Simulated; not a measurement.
## Run report: Cu3Sb, single-point calculation

The run: single-point calculation of Cu3Sb (8 atoms in the cell). Method and program: DFT PBE, scalar-relativistic, plane waves, PAW, no spin polarisation.

The structure derives from a Materials Project entry. Figures and captions count atoms from 1; the log counts them from 0 in places.

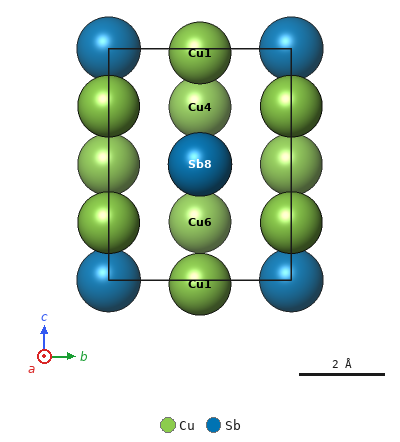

Figure 1. The input geometry (spheres-only view of the cell of the calculation, set on other vectors, along the a axis; atoms are numbered from 1 in the order of the input).

**Input**
```yaml
crystal:
  lattice:
    - [4.343706, 0.0, 0.0]
    - [0.0, 5.49945, 0.0]
    - [0.0, 0.0, 4.98255]
  atoms:
    - { symbol: Cu, position: [0.5, 0.0181836365, 0.296682] }
    - { symbol: Cu, position: [0.0, 0.5, 0.703318] }
    - { symbol: Cu, position: [0.0, 0.248254, 0.148797] }
    - { symbol: Cu, position: [0.5, 0.251746, 0.851203] }
    - { symbol: Cu, position: [0.0, 0.751746, 0.148797] }
    - { symbol: Cu, position: [0.5, 0.748254, 0.851203] }
    - { symbol: Sb, position: [0.0, 0.0, 0.660008] }
    - { symbol: Sb, position: [0.5, 0.5, 0.339992] }
basis:
  ecutwfc: 420
  fft_grid_basis: typed
kpoints:
  mp_grid: { grid: [8, 6, 8] }
hamiltonian:
  xc: pbe
  pseudopotentials: { kind: paw }
scf:
  occupations: { method: gaussian, width: 0.05 }
output:
  forces: true
  stress: true
  eigenvalues: true
  bader: true
  write_density: true
  volumetric_format: npy
```

Launch command:
```bash
dft run input.yaml --threads 2 --pin off --max-ram 4096MiB --backend cpu --events-out ev --progress --plain --runs-dir out
```

**Log**
```
Engine: dft, aarch64-unknown-linux-gnu
Pseudopotentials: kind: paw
Pseudopotential: Cu, paw, valence charge 19, recommended cutoff 420 eV (normal), Cu.paw
Pseudopotential: Sb, paw, valence charge 15, recommended cutoff 420 eV (normal), Sb.paw
Functional definition: PBE
  parameter kappa = 0.804
  parameter beta = 0.06672455060314922
  exchange = pbe_x(kappa = kappa, mu = beta*pi^2/3)
  correlation = pbe_c(beta = beta)
Crystal: 8 atoms, lattice volume = 119.023 Å³
Basis set: ecut = 420 eV, 2329 PW (Γ), exchange–correlation on 60×80×72 points (8 copies of the dense FFT grid, shifted against one another)
Bands: 87, of which v1, the nominal top of the filled ones, is band 72 counted from 1 (71 counted from 0)
Symmetry: 2 space group operations
Space group: Pm (ITA 6), of the structure as read, at distance tolerance 4.9e-5 Å
k-points: 130 of 384 (time reversal used)
Non-local potential: Cu, projectors of the file, l = 0: 3, l = 1: 2, l = 2: 3, l = 3: 1
Non-local potential: Sb, projectors of the file, l = 0: 2, l = 1: 2, l = 2: 2, l = 3: 2
PAW form: soft (Blöchl's): semilocal exchange-correlation on the pseudo side does not see the compensation charge
PAW one-centre angular grid: Cu, 590 points (default); XC on 64 Gauss nodes
PAW one-centre angular grid: Sb, 590 points (default); XC on 64 Gauss nodes
Initial density: superposition of atomic densities (neutral atoms: chi_scale 0, normalization atom), corrected by the library's trained network
Initial wavefunctions: pseudopotential atomic-orbital guess
Functional: x = pbe(κ = 0.804, μ = 0.2195149727645171), c = pbe(β = 0.06672455060314922)
SCF iter   1: F=—  HF=-52719.334644 eV  |F-HF|=—  |Δ(HF+E_count)|=         —  Δρ=2.29e-3  dr2=4.80e-3  ethr=1.77e-3  ⟨swp⟩=5.8  Hψ=42068  notcnv=0  defer=144
preconditioner: auto → Kerker (q_TF=auto, 2.816 Å⁻¹)  [metal: Δε(μ)=0.010 eV  Ē_g=14.322 eV  σ=0.050 eV  W_gap=0.11  n_scr=42 (ndim 8)  ℏωp=33.3 eV  f_vac=0.000  D(μ)=1.90/eV (n_scr^D=6)]
SCF iter   2: F=—  HF=-52719.335186 eV  |F-HF|=—  |Δ(HF+E_count)|=   5.42e-4  Δρ=1.22e-3  dr2=1.67e-3  ethr=3.33e-6  ⟨swp⟩=2.4  Hψ=20528  notcnv=0  defer=506
SCF iter   3: F=—  HF=-52719.335290 eV  |F-HF|=—  |Δ(HF+E_count)|=   1.04e-4  Δρ=7.79e-4  dr2=6.35e-4  ethr=1.16e-6  ⟨swp⟩=2.0  Hψ=14905  notcnv=0  defer=506
SCF iter   4: F=—  HF=-52719.335154 eV  |F-HF|=—  |Δ(HF+E_count)|=   1.36e-4  Δρ=1.58e-4  dr2=4.64e-5  ethr=4.41e-7  ⟨swp⟩=2.0  Hψ=14869  notcnv=0  defer=506
SCF iter   5: F=—  HF=-52719.335130 eV  |F-HF|=—  |Δ(HF+E_count)|=   2.35e-5  Δρ=7.70e-5  dr2=5.68e-6  ethr=3.22e-8  ⟨swp⟩=2.0  Hψ=15167  notcnv=0  defer=506
SCF iter   6: F=—  HF=-52719.335130 eV  |F-HF|=—  |Δ(HF+E_count)|=   5.91e-7  Δρ=3.20e-5  dr2=8.93e-7  ethr=3.95e-9  ⟨swp⟩=2.0  Hψ=16531  notcnv=0  defer=506
SCF iter   7: F=—  HF=-52719.335130 eV  |F-HF|=—  |Δ(HF+E_count)|=   8.24e-8  Δρ=1.05e-5  dr2=1.07e-7  ethr=6.20e-10  ⟨swp⟩=2.0  Hψ=19113  notcnv=0  defer=506
SCF iter   8: F=-52719.335130 eV  HF=-52719.335130 eV  |F-HF|=6.59e-8  |Δ(HF+E_count)|=   2.25e-8  Δρ=7.43e-6  dr2=5.14e-8  ethr=6.94e-11  ⟨swp⟩=8.4  Hψ=49714  notcnv=0
SCF 1 converged in 8 iterations: F = -52719.335130 eV  dr2 = 5.14e-8
  greatest PAW one-centre occupation: 1.000 electrons in one spin orbital (limit 2), on the Cu atom at site 1 (counted from 0), in its partial waves of l = 0
```

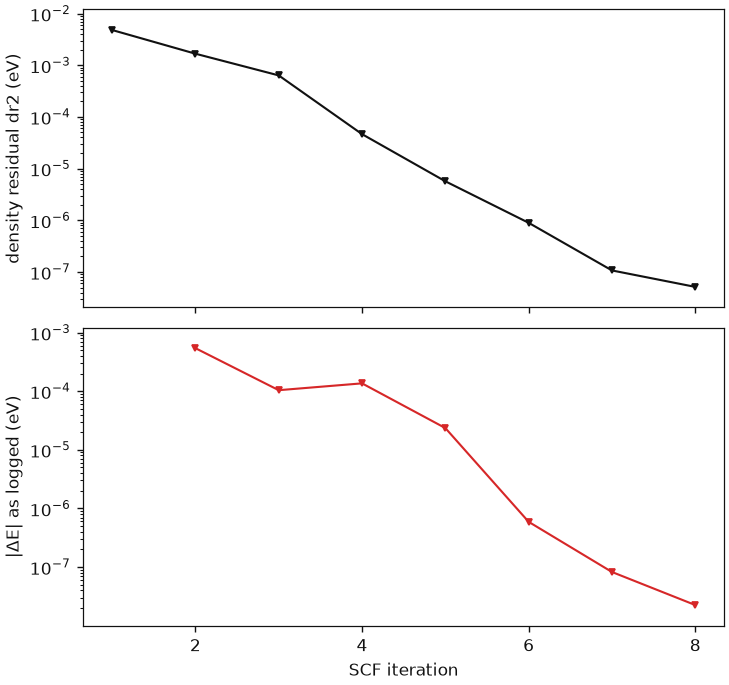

Figure 2. Convergence of the self-consistent field: density residual dr2 and size of the energy change against the SCF iteration. The residual falls at every step.

```
SCF converged after 8 iterations
Free energy (F): -52719.335130 eV
Harris-Foulkes:  -52719.335130 eV  (|F-HF|=6.59e-8)
Internal energy: -52719.332737 eV  (E = F + TS)
E sigma→0 (E₀):  -52719.333933 eV
Entropy (-TS):   -0.002393 eV (-0.299 meV/atom)
Fermi energy:    15.919091 eV
--- Per-component energies (eV) ---
  E_band       = -2480.918720
  E_kinetic    = 2216.832198
  E_local      = -29305.968082  (includes V_loc(G=0)·N_el)
  E_nonlocal   = 3091.703476
  E_hartree    = 13074.028338
  E_xc         = -812.373926
  E_vxc        = -883.688957  (∫ρ·V_xc dr)
  E_paw        = -19154.100906  (= ΣΔE_a)
  E_vpaw       = -3747.861293  (= ΣTr[D̂ρ^β])
  E_aug_tail   = 0.001707  (compensation charges beyond the density's cutoff)
  E_ewald      = -21829.455542
  E_smearing   = -0.002393  (= −TS)
  E_closure    = 0.000000  (closes the sum)
  Σ components = -52719.335130   (vs F -52719.335130, Δ=0.00e0)
--- Forces (eV/Å), atoms counted from 1 ---
  atom   1  Cu     0.00000000    -0.44960101    -0.06643071
  atom   2  Cu     0.00000000     0.02593750     0.08571821
  atom   3  Cu     0.00000000     0.01904040    -0.07171821
  atom   4  Cu     0.00000000     0.03868915    -0.07017672
  atom   5  Cu     0.00000000     0.04882168     0.01412243
  atom   6  Cu     0.00000000    -0.00002861     0.10042952
  atom   7  Sb     0.00000000    -0.02595689    -0.06833352
  atom   8  Sb     0.00000000     0.34311136     0.07638539
  max |Σ_I F_I| component: 1.36e-5 eV/Å
--- Stress (GPa, compression-positive) ---
        0.820579       0.000000       0.000000
        0.000000       1.577221      -0.198290
        0.000000      -0.198290       1.396437
  P = ⅓ Tr σ = 1.2647 GPa (12.647 kbar)
--- Band table (eV; the first three rows and the last of 130) ---
  k-point 0: bands = ["-97.1387", "-97.1354", "-97.1168", "-97.1137", "-97.0886", "-97.0748", "-54.5498", "-54.5479", "-54.5413", "-54.5262", "-54.5250", "-54.5230", "-54.5192", "-54.4997", "-54.4986", "-54.4870", "-54.4849", "-54.4791", "-54.4628", "-54.4572", "-54.4532", "-54.4518", "-54.4487", "-54.4376", "-13.5744", "-13.5717", "-13.5698", "-13.5674", "-13.5636", "-13.5624", "-13.5582", "-13.5579", "-13.5505", "-13.5415", "3.4109", "5.9731", "9.2771", "10.4166", "10.5213", "11.2796", "11.2959", "11.3073", "11.3598", "11.4374", "11.7163", "11.9049", "12.0435", "12.0929", "12.1667", "12.2099", "12.3126", "12.5192", "12.5627", "12.6325", "12.7300", "12.7443", "12.8474", "12.9262", "12.9951", "13.0378", "13.0678", "13.1187", "13.2160", "13.2389", "13.2911", "13.4663", "13.5475", "13.5945", "13.9538", "14.0924", "15.4194", "15.9065", "15.9326", "17.1458", "17.2448", "18.5104", "19.0539", "19.7421", "19.9250", "20.2423", "20.4612", "21.7432", "22.0215", "24.0271", "24.0504", "24.0946", "24.6086"]
  k-point 1: bands = ["-97.1387", "-97.1355", "-97.1168", "-97.1137", "-97.0886", "-97.0748", "-54.5498", "-54.5478", "-54.5413", "-54.5262", "-54.5250", "-54.5230", "-54.5193", "-54.4997", "-54.4985", "-54.4869", "-54.4848", "-54.4791", "-54.4628", "-54.4572", "-54.4532", "-54.4518", "-54.4488", "-54.4377", "-13.5741", "-13.5716", "-13.5698", "-13.5674", "-13.5636", "-13.5626", "-13.5582", "-13.5578", "-13.5505", "-13.5415", "3.4874", "5.9145", "9.3620", "9.7808", "10.8024", "11.1103", "11.3068", "11.3582", "11.5095", "11.5110", "11.7792", "11.9282", "11.9807", "12.0485", "12.0887", "12.2256", "12.3259", "12.5156", "12.5517", "12.6377", "12.6683", "12.7672", "12.8433", "12.9153", "12.9819", "13.0572", "13.1124", "13.1734", "13.2686", "13.2948", "13.3187", "13.3751", "13.4675", "13.5991", "13.9449", "14.6186", "14.9742", "15.5905", "16.2523", "17.0471", "17.4648", "18.7526", "18.9433", "19.7051", "19.8926", "20.1291", "20.2562", "22.6466", "22.6770", "23.3647", "23.6958", "23.9384", "24.3246"]
  k-point 2: bands = ["-97.1387", "-97.1355", "-97.1168", "-97.1137", "-97.0886", "-97.0748", "-54.5498", "-54.5477", "-54.5414", "-54.5262", "-54.5250", "-54.5231", "-54.5194", "-54.4997", "-54.4984", "-54.4867", "-54.4848", "-54.4790", "-54.4628", "-54.4572", "-54.4531", "-54.4518", "-54.4490", "-54.4379", "-13.5736", "-13.5716", "-13.5696", "-13.5674", "-13.5637", "-13.5632", "-13.5582", "-13.5577", "-13.5506", "-13.5416", "3.7051", "5.7174", "9.1938", "9.6137", "10.6207", "10.9582", "11.2797", "11.4131", "11.6543", "11.7108", "11.7870", "11.8980", "11.9162", "12.0038", "12.0301", "12.2591", "12.3198", "12.4984", "12.5100", "12.6425", "12.6487", "12.8310", "12.8391", "12.9044", "12.9565", "13.0351", "13.0577", "13.1092", "13.2704", "13.3090", "13.3322", "13.4582", "13.6096", "13.8505", "13.9301", "14.3718", "15.0586", "15.7789", "16.5195", "16.6940", "17.6595", "18.8971", "19.0049", "19.0057", "20.0775", "20.6212", "21.2607", "22.0052", "22.9724", "23.1982", "23.5215", "24.0981", "24.3166"]
  k-point 129: bands = ["-97.1373", "-97.1366", "-97.1154", "-97.1151", "-97.0887", "-97.0749", "-54.5516", "-54.5475", "-54.5320", "-54.5292", "-54.5285", "-54.5262", "-54.5102", "-54.5076", "-54.4939", "-54.4878", "-54.4834", "-54.4744", "-54.4677", "-54.4667", "-54.4539", "-54.4494", "-54.4455", "-54.4378", "-13.5710", "-13.5709", "-13.5692", "-13.5690", "-13.5643", "-13.5641", "-13.5530", "-13.5527", "-13.5475", "-13.5472", "5.5550", "5.5665", "9.2885", "9.2956", "9.7370", "9.7455", "10.2769", "10.2833", "11.6470", "11.6572", "11.8916", "11.9015", "12.0414", "12.0499", "12.2226", "12.2328", "12.2999", "12.3217", "12.5712", "12.5769", "12.6125", "12.6139", "12.8306", "12.8392", "12.8706", "12.8781", "13.1129", "13.1154", "13.2759", "13.2855", "13.3434", "13.3492", "13.4241", "13.4304", "13.5382", "13.5462", "13.6372", "13.6382", "19.3756", "19.4279", "20.0089", "20.0678", "20.6888", "20.6942", "21.8816", "21.8858", "22.7145", "22.7462", "23.1600", "23.1870", "23.2544", "23.2615", "24.8817"]
--- Bader charges: 8 sites ---
  site symbol  charge [e]  shift [e]
     0     Cu     -0.0012     0.0006
     1     Cu      0.0016     0.0004
     2     Cu      0.0063     0.0004
     3     Cu      0.0067     0.0005
     4     Cu      0.0036     0.0005
     5     Cu      0.0031     0.0005
     6     Sb     -0.0118     0.0013
     7     Sb     -0.0083     0.0016
  estimated error of the sums over rays = 6.8e-4 e
```

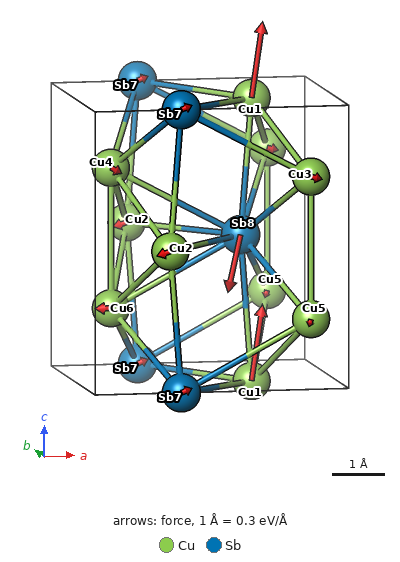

Figure 3. Forces on the atoms as red arrows (ball-and-stick view of the cell of the calculation, set on other vectors, seen slightly off an axis; atoms are numbered from 1 in the order of the input). The largest act on Cu1 (0.45 eV/Å); Sb8 (0.35 eV/Å). The geometry is not a stationary point of this energy.

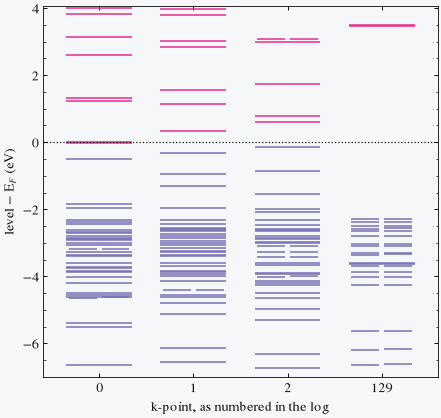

Figure 4. Kohn–Sham levels near the Fermi level (dotted) at the few k-points that the log prints; levels within 0.02 eV of each other stand side by side. The system is metallic on the full mesh.

**Key numbers**

- outcome: converged
- space group (tolerance 0.01 Å): Pm (6)
- electrons treated: 144
- free energy: −52719.3351 eV
- Fermi energy: 15.919 eV
- gap on the k-point mesh: none (metallic)
- pressure: 1.26 GPa
- largest force (length of the vector): 0.454 eV/Å
- hardware: 2 threads of Arm Neoverse N1, 98 GiB of memory available, shared host
- wall time: 3 min (CPU time 5.9 min)
- peak memory: 1.1 GiB
